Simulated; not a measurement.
**Ti3Pt (Pm-3n): single point from an input typed as a dict**

Wanted for Ti3Pt (Pm-3n): a single point from an input typed as a dict.

Computed with an electronic-structure code through its Python package. Level of theory: DFT r2SCAN, plane waves, PAW.

**1. The structure**

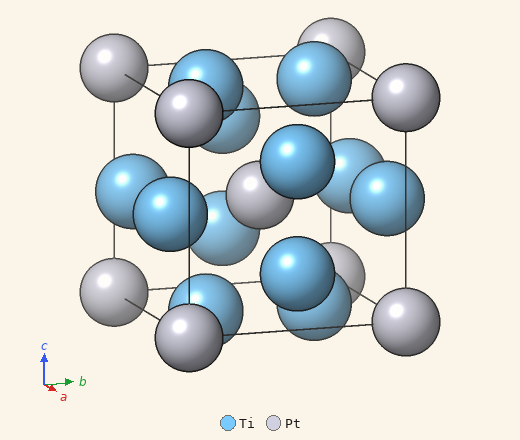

The starting structure, viewed slightly off an axis; titanium blue, platinum light grey. Atoms on cell faces are repeated.

No structure file is read: the coordinates are typed or built in the script.

**2. Script**

deck.py reads:

```python
# -*- coding: utf-8 -*-
"""Single point of Ti3Pt through the engine session."""

import warnings

import dft as az

warnings.simplefilter("ignore", az.DeckWarning)

settings = {
    "crystal": {
        "lattice": [[5.03, 0.0, 0.0], [0.0, 5.03, 0.0], [0.0, 0.0, 5.03]],
        "atoms": [
            {"symbol": "Ti", "position": [0.25, 0.0, 0.5]},
            {"symbol": "Ti", "position": [0.5, 0.75, 0.0]},
            {"symbol": "Ti", "position": [0.75, 0.0, 0.5]},
            {"symbol": "Ti", "position": [0.5, 0.25, 0.0]},
            {"symbol": "Ti", "position": [0.0, 0.5, 0.75]},
            {"symbol": "Ti", "position": [0.0, 0.5, 0.25]},
            {"symbol": "Pt", "position": [0.0, 0.0, 0.0]},
            {"symbol": "Pt", "position": [0.5, 0.5, 0.5]},
        ],
    },
    "kpoints": {"mp_grid": {"grid": [5, 5, 5]}},
    "hamiltonian": {"xc": "r2scan"},
    "scf": {"occupations": {"method": "fermi_dirac", "width": 0.05}},
    "output": {"forces": True, "stress": True, "eigenvalues": True},
}

planned = az.Session.from_dict(settings).plan(threads=1, pin="off")
done = planned.execute()
data = done.report

energy = data["free_energy_ev"]
print("Ti3Pt: {:.6f} eV = {:.6f} Ry = {:.6f} Ha".format(energy, energy / 13.605693, energy / 27.211386))
print("Fermi level {:.4f} eV, {} k-points, {} symmetry operations".format(data["fermi_energy_ev"], data["n_kpoints"], data["n_symmetry_ops"]))

gap = None if "band_edges_ev" not in data else data["band_edges_ev"][1] - data["band_edges_ev"][0]
print("gap on the k mesh:", "withheld (metal, or smearing too wide to tell)" if gap is None else f"{gap:.3f} eV")
print("lowest empty less highest filled band, by band count:", round(data["gap_by_band_count_ev"], 3), "eV")
```

**3. The input behind the calls**

The package turns the script's settings into the engine's input:

```yaml
crystal:
  lattice:
    - [5.03, 0.0, 0.0]
    - [0.0, 5.03, 0.0]
    - [0.0, 0.0, 5.03]
  atoms:
    - { symbol: Ti, position: [0.25, 0.0, 0.5] }
    - { symbol: Ti, position: [0.5, 0.75, 0.0] }
    - { symbol: Ti, position: [0.75, 0.0, 0.5] }
    - { symbol: Ti, position: [0.5, 0.25, 0.0] }
    - { symbol: Ti, position: [0.0, 0.5, 0.75] }
    - { symbol: Ti, position: [0.0, 0.5, 0.25] }
    - { symbol: Pt, position: [0.0, 0.0, 0.0] }
    - { symbol: Pt, position: [0.5, 0.5, 0.5] }
kpoints:
  mp_grid:
    grid: [5, 5, 5]
hamiltonian:
  xc: r2scan
scf:
  occupations:
    method: fermi_dirac
    width: 0.05
output:
  forces: true
  stress: true
  eigenvalues: true
```

**4. The run**

Launch:

```sh
python deck.py
```

Standard output:

```text
Ti3Pt: -40105.423975 eV = -2947.694320 Ry = -1473.847160 Ha
Fermi level 16.3801 eV, 10 k-points, 48 symmetry operations
gap on the k mesh: withheld (metal, or smearing too wide to tell)
lowest empty less highest filled band, by band count: -0.484 eV
```

It took 16 s on 1 thread of Arm Neoverse V1, shared host; peak memory 0.76 GiB.

**5. The run's own record**

The report of the run holds:

```csv
item,value
SCF cycles in all,8
k-points solved,10
plane waves,3239
bands,65
valence electrons,108
free energy (eV),-40105.42398
Fermi level (eV),16.380
"lowest empty less highest filled level on the mesh, by band count (eV)",-0.484
pressure (GPa; positive when compressed),-0.66
```

**6. Summary of results**

| quantity | value |
| --- | --- |
| free energy | -40105.4240 eV (-5013.1780 eV/atom) |
| gap on the mesh | none |
| pressure | -0.66 GPa |
| largest force | 0.000 eV/Å |

**Reading.** Filled and empty levels meet on the mesh: no gap at this level. The pressure of -0.7 GPa means that the cell would shrink if relaxed at this level. All forces vanish by symmetry. What to keep in mind:
- Absolute energies stand on the zero of these potentials, so only differences at equal settings mean something. A total without «per atom» is that of the cell as typed.
- For a metal this k-point mesh is coarse: forces and stresses can move by several per cent on a finer one, and energies by some meV an atom.
- An absolute Fermi energy rests on an arbitrary zero of the periodic potential and has no direct meaning.
- A Fermi-Dirac width this large means warm electrons, whose thermal share enters the free energy.
- A negative gap by band count means overlapping bands, a metal.
- The structure is a deposited one; the phase is the one named, whichever is stable at ambient conditions.
- Levels are Kohn-Sham eigenvalues on this mesh, without spin-orbit coupling.
